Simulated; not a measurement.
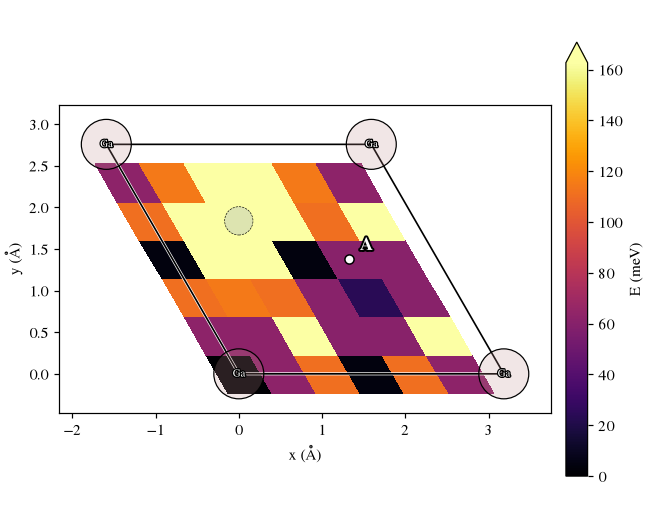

O on a GaN(001) slab cut from the P6_3mc phase, its upper half relaxed before the scan (8 atoms of substrate and one adsorbate in a 1 × 1 cell). O is moved over the surface cell; relaxed at each place: the height of the adsorbate's atoms; substrate rigid; the origin of the map has the adsorbate above Ga8. Places are given modulo a cell vector. The map is drawn in real space over the plane of the surface. The grid has 6 × 6 points; 10 points were computed and 26 follow by symmetry. Energies are in meV, from the lowest grid point. Energies and slopes of some neighbouring points disagree (a jump in structure or state, or too coarse a mesh). The magnetic moment jumps between some neighbouring points. With one adsorbate in each 1 × 1 cell, its nearest image is 3.2 Å away, so neighbouring adsorbates interact. Method: DFT PBEsol, scalar-relativistic, plane waves, PAW. Settings: cutoff 420 eV, k-mesh 9×9×1, gaussian smearing 0.05 eV, spin-polarised.

The picture shows one coloured cell a grid point, labelled circles for the atoms of the top layer and small ones for the second layer, the outline of one cell of the plane, one colour for all values above the top of the scale, the point A.

> Which way does the force act at A, and how strong is it?

A, at (4/6, 3/6) of the cell vectors, is not a stationary point. The computed force is 0.55 eV/Å in the plane, pointing down and left in the picture (components −0.31 and −0.45 eV/Å).

PAW datasets: the set soft_1.

Time and hardware: the run behind this (9 atoms in its input) took 52 min of wall time on 2 threads of Arm Neoverse N1. Command: `dft run input.yaml --threads 2 --pin off --max-ram 6144MiB --backend cpu --events-out ev --progress --plain --runs-dir out`. The host was shared, and the program was a development build.
